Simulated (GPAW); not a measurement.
# Bilayer T-MgBr2: surface electronic structure, part 2 of 3

Aim: the bands that angle-resolved photoemission would see on bilayer T-MgBr2, and the vacuum level.

GPAW 26.7.0; DFT, PBEsol, PAW datasets of GPAW, plane waves, scalar-relativistic.

So far, gap on the k-mesh (eV): step 2 (the crystal that the slab is cut from) 4.13.

## Step 3: Relaxation

System of this step: MgBr2. The cell holds 6 atoms: 4 Br and 2 Mg. Cell: a = 3.810 Å, b = 3.810 Å, c = 24.390 Å, α = 90.0°, β = 90.0°, γ = 120.0°. It derives from MgBr2. How the cell was made: sheets cut from a layered crystal; 2 sheets. Regions: L1, 1 atom (1 Br); L2, 1 atom (1 Mg); L3, 1 atom (1 Br); rest, 3 atoms (2 Br and 1 Mg). Vacuum lies along c.

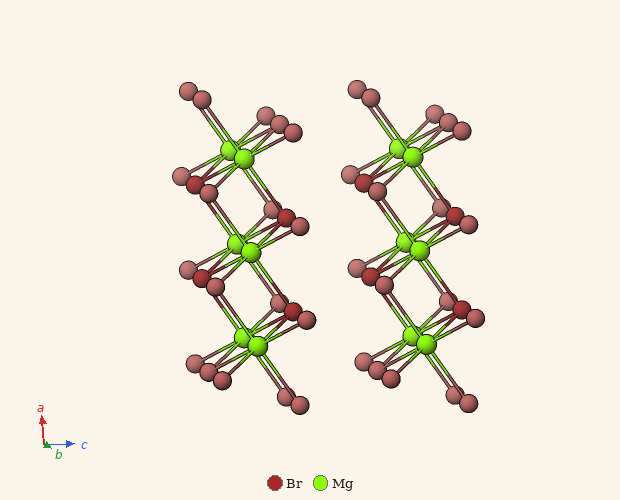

The cell of this step (bromine red, magnesium green). 2×1×1 cells are drawn. Some periodic images of atoms are drawn too.

The cut or typed positions aren't at rest, and spectra shift with geometry, so the relaxation comes first.

The input, run.py:

```python
import json
import numpy as np
from ase import Atoms
from ase.parallel import paropen
from gpaw import GPAW, PW, FermiDirac, Mixer, MixerDif, setup_paths
from ase.constraints import FixAtoms
from ase.optimize import BFGS

setup_paths.insert(0, '.')
atoms = Atoms(['Br', 'Mg', 'Br', 'Br', 'Mg', 'Br'],
              cell=[[3.81, 0.0, 0.0], [-1.905, 3.299557, 0.0], [0.0, 0.0, 24.39]],
              scaled_positions=[[0.333333, 0.666667, 0.692497], [0.0, 0.0, 0.628331], [0.666667, 0.333333, 0.564166], [0.333333, 0.666667, 0.435834], [0.0, 0.0, 0.371669], [0.666667, 0.333333, 0.307503]],
              pbc=(True, True, True))
params = dict(mode=PW(420),
              xc='PBEsol',
              kpts={'size': (6, 6, 1), 'gamma': True},
              occupations=FermiDirac(0.02),
              nbands=-8,
              maxiter=200,
              txt='gs.txt',
              mixer=Mixer(0.05, 8, 80))
atoms.calc = calc = GPAW(**params)
opt = BFGS(atoms, trajectory='relax.traj', logfile='relax.log')
done = opt.run(fmax=0.03, steps=45)
atoms.get_potential_energy()
ef = calc.get_fermi_level()
nk, ns = len(calc.get_ibz_k_points()), calc.get_number_of_spins()
out = dict(free=atoms.get_potential_energy(force_consistent=True), ef=ef, nel=calc.get_number_of_electrons(), cell=atoms.cell[:], frac=atoms.get_scaled_positions(wrap=False),
           eig=[[calc.get_eigenvalues(k, s) for k in range(nk)] for s in range(ns)], forces=atoms.get_forces(apply_constraint=False), done=bool(done))
out['v'] = calc.get_electrostatic_potential().mean(axis=(0, 1))
with paropen('out.json', 'w') as f:
    json.dump(out, f, default=lambda a: a.tolist())
```

Started as:

```
gpaw-setup -f PBEsol Br > setup.log
gpaw-setup -f PBEsol Mg > setup.log
OMP_NUM_THREADS=1 mpirun -n 4 gpaw python run.py > run.log
```

Numbers of over 12 decimals in the logs are rounded to 6 here.

The program printed:

```text
__  _  _
 | _ |_)|_||  |
 |__||  | ||/\| - 26.7.0

units:  Angstrom and eV
cores:  4
OpenMP: True

Versions:

Paths:

Git-hashes:

OMP_NUM_THREADS: 1

Environment variables:
  GPAW_CPUPY:          False
  GPAW_DEBUG:          False
  GPAW_MPI_BACKEND:    cgpaw
  GPAW_MPI_OPTIONS:    None
  GPAW_NO_C_EXTENSION: False
  GPAW_NO_GPU_MPI:     False
  GPAW_TRACE:          False
  GPAW_USE_GPUS:       False

Input parameters:
  mode=PW(ecut=420.0),
  kpts=MonkhorstPack(size=(6, 6, 1), gamma=True),
  maxiter=200,
  mixer=Pulay(name='pulay', nmaxold=8, beta=0.05, weight=80, sigma=0.015, g_ss=None),
  nbands=-8,
  occupations=Occupations(name='fermi-dirac', width=0.02, fixmagmom=False),
  xc=XC(name='PBEsol')

Diagonalizing LCAO Hamiltonian
Converting LCAO to pw mode

         Br

       Mg
             Br

         Br

       Mg

             Br

Atoms  # Å, Bohr magnetons
|   | symbol |         x |        y |         z |    initial magnetic moments |
|---|--------|-----------|----------|-----------|-----------------------------|
| 0 |     Br | -0.000002 | 2.199706 | 16.890002 | ( 0.0000,  0.0000,  0.0000) |
| 1 |     Mg |  0.000000 | 0.000000 | 15.324993 | ( 0.0000,  0.0000,  0.0000) |
| 2 |     Br |  1.905002 | 1.099851 | 13.760009 | ( 0.0000,  0.0000,  0.0000) |
| 3 |     Br | -0.000002 | 2.199706 | 10.629991 | ( 0.0000,  0.0000,  0.0000) |
| 4 |     Mg |  0.000000 | 0.000000 |  9.065007 | ( 0.0000,  0.0000,  0.0000) |
| 5 |     Br |  1.905002 | 1.099851 |  7.499998 | ( 0.0000,  0.0000,  0.0000) |

Unit cell  # Å
| periodic |         x |        y |         z |   lengths |     angles |
|----------|-----------|----------|-----------|-----------|------------|
|      yes |  3.810000 | 0.000000 |  0.000000 |  3.810000 |  90.000000 |
|      yes | -1.905000 | 3.299557 |  0.000000 |  3.810000 |  90.000000 |
|      yes |  0.000000 | 0.000000 | 24.390000 | 24.390000 | 119.999998 |

Number of symmetries: 2
Symmetry operations  # r_c * U_cc + t_c -> r_c
|   | kind |            matrix            |
|---|------|------------------------------|
| 0 |  E   |  1, 0, 0,  0, 1, 0,  0, 0, 1 |
| 1 |  i   | -1, 0, 0,  0,-1, 0,  0, 0,-1 |

BZ-sampling:
  Number of BZ points: 36
  Number of IBZ points: 20

  Monkhorst-Pack size: [6, 6, 1]
  Monkhorst-Pack shift: [0.083333, 0.083333, 0.0]

K-points  # in reciprocal-cell coordinates
|     |                                coordinates |     weight |
|-----|--------------------------------------------|------------|
|   0 | (  0.00000000,   0.00000000,   0.00000000) | 0.02777778 |
|   1 | (  0.00000000,   0.16666667,   0.00000000) | 0.05555556 |
|   2 | (  0.00000000,   0.33333333,   0.00000000) | 0.05555556 |
|   3 | (  0.00000000,   0.50000000,   0.00000000) | 0.02777778 |
|   4 | (  0.16666667,  -0.33333333,   0.00000000) | 0.05555556 |
|   5 | (  0.16666667,  -0.16666667,   0.00000000) | 0.05555556 |
|   6 | (  0.16666667,   0.00000000,   0.00000000) | 0.05555556 |
|   7 | (  0.16666667,   0.16666667,   0.00000000) | 0.05555556 |
|   8 | (  0.16666667,   0.33333333,   0.00000000) | 0.05555556 |
|   9 | (  0.16666667,   0.50000000,   0.00000000) | 0.05555556 |
| ... |                                            |            |
|  19 | (  0.50000000,   0.50000000,   0.00000000) | 0.02777778 |

Plane wave coefficients: 6041
Cutoff: 420.0 eV

Spin-components: 1 (collinear spins)
Bands:           32
Projectors:      30
Spin-degeneracy: 2
Datatype:        complex128

  Storage: CPU
  Wave functions: 61_163_520 bytes (15_290_880 per core)
  Projectors: 47_784_000 bytes (11_946_000 per core)

Parallelization:
  kpt:    4
  domain: 1
  band:   1

Density:
  Valence electrons: 48.0
  Components: 1
  Grid points: [ 20  20 120]
  Charge: 0.0  # |e|

Potential:
  Grid points: [ 20  20 120]

species:
  Br:
    name:    Bromine
    Z:       35.0
    valence: 7
    core:    28
    charge:  0.0  # [|e|]
    compensation charges:
      type: gauss
      rc: 0.35  # [Å]
      lmax: 2
    cutoffs:
      filter: 1.98  # [Å]
      core: 2.38  # [Å]
    projectors
    | kind |    occ | energy [eV] | rcut [Å] |
    |------|--------|-------------|----------|
    |   4s |  2.000 |     -20.120 |    1.111 |
    |   4p |  5.000 |      -7.856 |    1.111 |
    |    s |        |       7.091 |    1.111 |
    |    p |        |      19.355 |    1.111 |
    |    d |        |       0.000 |    1.111 |

    Using partial waves for Br as LCAO basis

  Mg:
    name:    Magnesium
    Z:       12.0
    valence: 10
    core:    2
    charge:  0.0  # [|e|]
    compensation charges:
      type: gauss
      rc: 0.33  # [Å]
      lmax: 2
    cutoffs:
      filter: 1.86  # [Å]
      core: 0.54  # [Å]
    projectors
    | kind |    occ | energy [eV] | rcut [Å] |
    |------|--------|-------------|----------|
    |   2s |  2.000 |     -79.588 |    1.090 |
    |   3s |  2.000 |      -4.679 |    1.090 |
    |   2p |  6.000 |     -46.550 |    1.085 |
    |   3p |  0.000 |      -1.306 |    1.085 |
    |    d |        |       0.000 |    1.037 |

    Using partial waves for Mg as LCAO basis

Reference energy: -294296.796918  # eV

eigensolver:
  PPCG
  Converge bands: occupied
  niter=2

density mixing:
  Pulay-Mixer
  Linear mixing parameters: 0.05
  Old densities: 8
  Fourier metric: weight=80, sigma=0.015

occupation numbers:
  Fermi-Dirac:
    width: 0.0200  # eV

poisson solver:
  ecut: 3360.0  # eV

xc functional:
  name: PBEsol with 2 nearest neighbor stencil

Initialization done in: 4.041 s

convergence criteria:
- Maximum [total energy] change in last 3 cyles: 0.0005 eV / valence electron
- Maximum integral of absolute [dens]ity change: 0.0001 electrons / valence electron
- Maximum integral of absolute [eigenst]ate change: 4e-08 eV^2 / valence electron
maximum number of iterations: 200

SCF iterations
|iter     |     time |      energy | eigst |  dens |
|---------|----------|-------------|-------|-------|
|iter:   1|       0s |  -20.208783 | -0.38 |       |
|iter:   2|       1s |  -20.149877 | -1.99 | -1.34 |
|iter:   3|       2s |  -19.891754 | -1.71 | -1.37 |
|iter:   4|       3s |  -19.887936 | -2.67 | -1.68 |
|iter:   5|       5s |  -19.888802c| -2.62 | -1.77 |
|iter:   6|       6s |  -19.888839c| -2.89 | -2.21 |
|iter:   7|       7s |  -19.885384c| -3.59 | -2.38 |
|iter:   8|       8s |  -19.885360c| -4.43 | -3.17 |
|iter:   9|       9s |  -19.885368c| -4.87 | -3.35 |
|iter:  10|      10s |  -19.885367c| -5.26 | -3.56 |
|iter:  11|      11s |  -19.885368c| -5.61 | -3.92 |
|iter:  12|      12s |  -19.885368c| -6.03 | -4.06c|
|iter:  13|      14s |  -19.885368c| -6.38 | -4.63c|
[...]
|        ... |               |           |
[...]
Gap: 4.440 eV
Transition (v -> c):
  (s=0, k=0, n=23, [0.00, 0.00, 0.00]) -> (s=0, k=0, n=24, [0.00, 0.00, 0.00])
No difference between direct/indirect transitions

Forces  # eV/Ang
|        x |        y |        z |
|----------|----------|----------|
|  0.00000 | -0.00000 | -0.30691 |  # Br   0
| -0.00000 |  0.00000 |  0.01372 |  # Mg   1
| -0.00000 |  0.00000 |  0.36307 |  # Br   2
|  0.00000 | -0.00000 | -0.36307 |  # Br   3
|  0.00000 | -0.00000 | -0.01372 |  # Mg   4
| -0.00000 |  0.00000 |  0.30691 |  # Br   5

Force computation time: 0.204  # s

         Br

       Mg
             Br

         Br

       Mg

             Br

Atoms  # Å, Bohr magnetons
|   | symbol |         x |         y |         z |    initial magnetic moments |
|---|--------|-----------|-----------|-----------|-----------------------------|
| 0 |     Br | -0.000001 |  2.199705 | 16.828984 | ( 0.0000,  0.0000,  0.0000) |
| 1 |     Mg | -0.000000 |  0.000000 | 15.327670 | ( 0.0000,  0.0000,  0.0000) |
| 2 |     Br |  1.905002 |  1.099852 | 13.832327 | ( 0.0000,  0.0000,  0.0000) |
| 3 |     Br | -0.000002 |  2.199705 | 10.557673 | ( 0.0000,  0.0000,  0.0000) |
| 4 |     Mg |  0.000000 | -0.000000 |  9.062330 | ( 0.0000,  0.0000,  0.0000) |
| 5 |     Br |  1.905001 |  1.099852 |  7.561016 | ( 0.0000,  0.0000,  0.0000) |

Unit cell  # Å
| periodic |         x |        y |         z |   lengths |     angles |
|----------|-----------|----------|-----------|-----------|------------|
|      yes |  3.810000 | 0.000000 |  0.000000 |  3.810000 |  90.000000 |
|      yes | -1.905000 | 3.299557 |  0.000000 |  3.810000 |  90.000000 |
|      yes |  0.000000 | 0.000000 | 24.390000 | 24.390000 | 119.999998 |

Initialization done in: 0.321 s

convergence criteria:
- Maximum [total energy] change in last 3 cyles: 0.0005 eV / valence electron
- Maximum integral of absolute [dens]ity change: 0.0001 electrons / valence electron
- Maximum integral of absolute [eigenst]ate change: 4e-08 eV^2 / valence electron
maximum number of iterations: 200

SCF iterations
|iter     |     time |      energy | eigst |  dens |
|---------|----------|-------------|-------|-------|
|iter:   1|      28s |  -20.281339 | -1.70 |       |
|iter:   2|      29s |  -20.182327 | -2.85 | -1.80 |
|iter:   3|      30s |  -19.970422 | -1.52 | -1.89 |
|iter:   4|      31s |  -19.957115 | -3.23 | -2.29 |
|iter:   5|      32s |  -19.935908 | -3.10 | -2.53 |
|iter:   6|      33s |  -19.931127 | -3.33 | -2.57 |
|iter:   7|      34s |  -19.931090c| -3.65 | -2.84 |
|iter:   8|      35s |  -19.930579c| -4.25 | -2.85 |
|iter:   9|      37s |  -19.930439c| -5.23 | -3.18 |
|iter:  10|      38s |  -19.930431c| -6.01 | -3.53 |
|iter:  11|      39s |  -19.930424c| -6.03 | -3.77 |
|iter:  12|      40s |  -19.930423c| -6.96 | -4.20c|
|iter:  13|      41s |  -19.930423c| -7.70c| -4.66c|

Converged in 13 steps
SCF loop duration: 14.075 s (1.083 s/step)
Energy contributions relative to reference atoms: (reference = -294296.796918)

Energy contributions:
  Kinetic:          26.515465
  Coulomb:         -24.201162
  Zero:             -0.234102
  External:          0.000000
  Xc:              -22.010624
  Entropy:          -0.000000
  Spinorbit:         0.000000
  ----------------------------
  Free energy:     -19.930423
  Extrapolated:    -19.930423

dipole moment: (-0.000016, -0.000027, -0.000200)  # |e|*Ang

Fermi level: -0.707
Eigenvalues  # (at kpt = [0.000, 0.000, 0.000])
| band index |      eig [eV] | occ [0-2] |
|------------|---------------|-----------|
[...]
|        ... |               |           |
[...]
Gap: 4.654 eV
Transition (v -> c):
  (s=0, k=0, n=23, [0.00, 0.00, 0.00]) -> (s=0, k=0, n=24, [0.00, 0.00, 0.00])
No difference between direct/indirect transitions

Forces  # eV/Ang
|        x |        y |        z |
|----------|----------|----------|
|  0.00000 | -0.00000 |  0.04008 |  # Br   0
|  0.00000 | -0.00000 |  0.03267 |  # Mg   1
| -0.00001 |  0.00001 | -0.03050 |  # Br   2
|  0.00001 | -0.00001 |  0.03050 |  # Br   3
| -0.00000 |  0.00000 | -0.03267 |  # Mg   4
| -0.00000 |  0.00000 | -0.04008 |  # Br   5

Force computation time: 0.169  # s

         Br

       Mg
             Br

         Br

       Mg

             Br

Atoms  # Å, Bohr magnetons
|   | symbol |         x |         y |         z |    initial magnetic moments |
|---|--------|-----------|-----------|-----------|-----------------------------|
| 0 |     Br | -0.000001 |  2.199705 | 16.834264 | ( 0.0000,  0.0000,  0.0000) |
| 1 |     Mg | -0.000000 |  0.000000 | 15.327880 | ( 0.0000,  0.0000,  0.0000) |
| 2 |     Br |  1.905002 |  1.099852 | 13.826300 | ( 0.0000,  0.0000,  0.0000) |
| 3 |     Br | -0.000002 |  2.199705 | 10.563700 | ( 0.0000,  0.0000,  0.0000) |
| 4 |     Mg |  0.000000 | -0.000000 |  9.062120 | ( 0.0000,  0.0000,  0.0000) |
| 5 |     Br |  1.905001 |  1.099852 |  7.555736 | ( 0.0000,  0.0000,  0.0000) |

Unit cell  # Å
| periodic |         x |        y |         z |   lengths |     angles |
|----------|-----------|----------|-----------|-----------|------------|
|      yes |  3.810000 | 0.000000 |  0.000000 |  3.810000 |  90.000000 |
|      yes | -1.905000 | 3.299557 |  0.000000 |  3.810000 |  90.000000 |
|      yes |  0.000000 | 0.000000 | 24.390000 | 24.390000 | 119.999998 |

Initialization done in: 0.325 s

convergence criteria:
- Maximum [total energy] change in last 3 cyles: 0.0005 eV / valence electron
- Maximum integral of absolute [dens]ity change: 0.0001 electrons / valence electron
- Maximum integral of absolute [eigenst]ate change: 4e-08 eV^2 / valence electron
maximum number of iterations: 200

SCF iterations
|iter     |     time |      energy | eigst |  dens |
|---------|----------|-------------|-------|-------|
|iter:   1|      42s |  -19.933505c| -3.75 |       |
|iter:   2|      44s |  -19.932758c| -5.14 | -2.86 |
|iter:   3|      45s |  -19.931147c| -3.83 | -2.94 |
|iter:   4|      46s |  -19.930984c| -4.69 | -3.34 |
|iter:   5|      47s |  -19.930868c| -5.37 | -3.67 |
|iter:   6|      48s |  -19.930825c| -5.49 | -3.62 |
|iter:   7|      49s |  -19.930826c| -6.36 | -3.94 |
|iter:   8|      50s |  -19.930822c| -6.52 | -3.94 |
|iter:   9|      51s |  -19.930821c| -7.82c| -4.52c|

Converged in 9 steps
SCF loop duration: 9.441 s (1.049 s/step)
Energy contributions relative to reference atoms: (reference = -294296.796918)

Energy contributions:
  Kinetic:          25.935881
  Coulomb:         -23.726492
  Zero:             -0.232977
  External:          0.000000
  Xc:              -21.907234
  Entropy:          -0.000000
  Spinorbit:         0.000000
  ----------------------------
  Free energy:     -19.930821
  Extrapolated:    -19.930821

dipole moment: (0.000042, 0.000073, 0.000539)  # |e|*Ang

Fermi level: -0.707
Eigenvalues  # (at kpt = [0.000, 0.000, 0.000])
| band index |      eig [eV] | occ [0-2] |
|------------|---------------|-----------|
[...]
|        ... |               |           |
[...]
|         24 |         1.630 |     0.000 |
|         25 |         2.210 |     0.000 |
|         26 |         2.953 |     0.000 |
|         27 |         2.976 |     0.000 |
|         28 |         4.039 |     0.000 |
|         29 |         4.265 |     0.000 |
|         30 |         5.073 |     0.000 |
|         31 |         6.247 |     0.000 |

Gap: 4.635 eV
Transition (v -> c):
  (s=0, k=0, n=23, [0.00, 0.00, 0.00]) -> (s=0, k=0, n=24, [0.00, 0.00, 0.00])
No difference between direct/indirect transitions

Forces  # eV/Ang
|        x |        y |        z |
|----------|----------|----------|
|  0.00000 | -0.00000 |  0.01400 |  # Br   0
|  0.00000 | -0.00000 |  0.02749 |  # Mg   1
| -0.00001 |  0.00001 |  0.01068 |  # Br   2
|  0.00001 | -0.00001 | -0.01068 |  # Br   3
| -0.00000 |  0.00000 | -0.02749 |  # Mg   4
| -0.00000 |  0.00000 | -0.01400 |  # Br   5

Force computation time: 0.196  # s
```

It took 59 s on 4 MPI ranks of AMD EPYC 7R43, shared host; 3.9 min of CPU time.

Relaxation path:

```csv
step,energy less that of the first step (eV),largest force (eV/Å)
1,0.0000,0.3976
2,-0.0073,0.3631
3,-0.0451,0.0401
4,-0.0455,0.0275
```

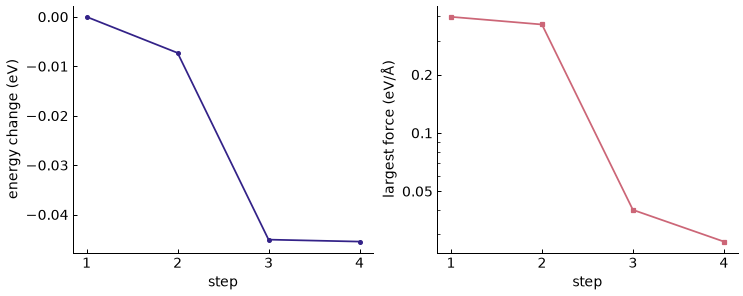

Energy and largest force along the relaxation.

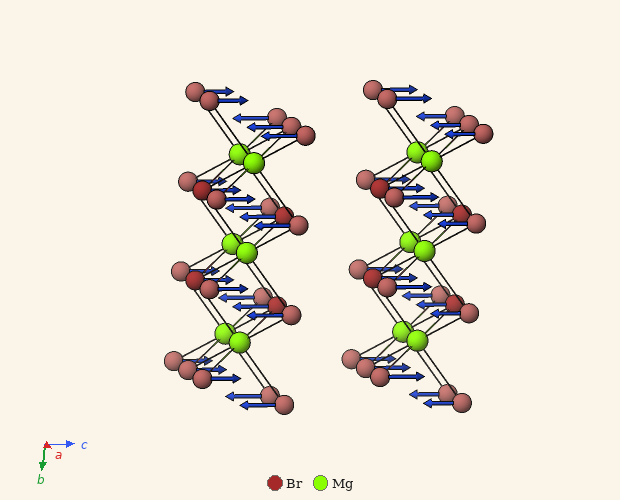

Displacements in the relaxation, exaggerated; the longest in the cell stands for 0.07 Å. 1×2×1 cells are drawn. Some periodic images of atoms are drawn too.

The atoms that moved most (Å):

```csv
atom,dx,dy,dz,length
Br4,0.000,0.000,-0.066,0.066
Br3,0.000,0.000,0.066,0.066
Br1,0.000,0.000,-0.056,0.056
Br6,0.000,0.000,0.056,0.056
```

Final coordinates:

```cif
data_structure
_symmetry_space_group_name_H-M 'P 1'
_symmetry_Int_Tables_number 1
_cell_length_a 3.8100
_cell_length_b 3.8100
_cell_length_c 24.3900
_cell_angle_alpha 90.000
_cell_angle_beta 90.000
_cell_angle_gamma 120.000
_cell_volume 306.61
loop_
_atom_site_label
_atom_site_type_symbol
_atom_site_fract_x
_atom_site_fract_y
_atom_site_fract_z
_atom_site_occupancy
Br1 Br 0.33333 0.66667 0.69021 1
Mg2 Mg 0.00000 0.00000 0.62845 1
Br3 Br 0.66667 0.33333 0.56688 1
Br4 Br 0.33333 0.66667 0.43312 1
Mg5 Mg 0.00000 0.00000 0.37155 1
Br6 Br 0.66667 0.33333 0.30979 1
```

This step gave:

* free energy: -19.93 eV
* Fermi energy: -0.7074 eV
* gap on the k-mesh: 4.635 eV
* ionisation potential, upper face: 7.336 eV
* upper vacuum level less the lowest empty level (Kohn–Sham affinity): 2.701 eV
* ionisation potential, lower face: 7.336 eV

The relaxation ends 7.6 meV an atom lower, with a reported largest force of 0.027 eV/Å.

(Part 2 of 3 ends here.)

[Logs are printed without paths, hosts, clocks, repeated set-up lines and the standing remarks that a program may print on its own settings, such as how far it seeks lower states.]

[Hosts, paths, dates, database ids (printed as entryN), source tags and the programs' standing remarks are cut or masked in the printed files.]

[Maps of the electrostatic potential energy from the unnamed code leave out the sawtooth potential of an applied field or a dipole correction, so their vacuum need not be flat; work functions include it.]
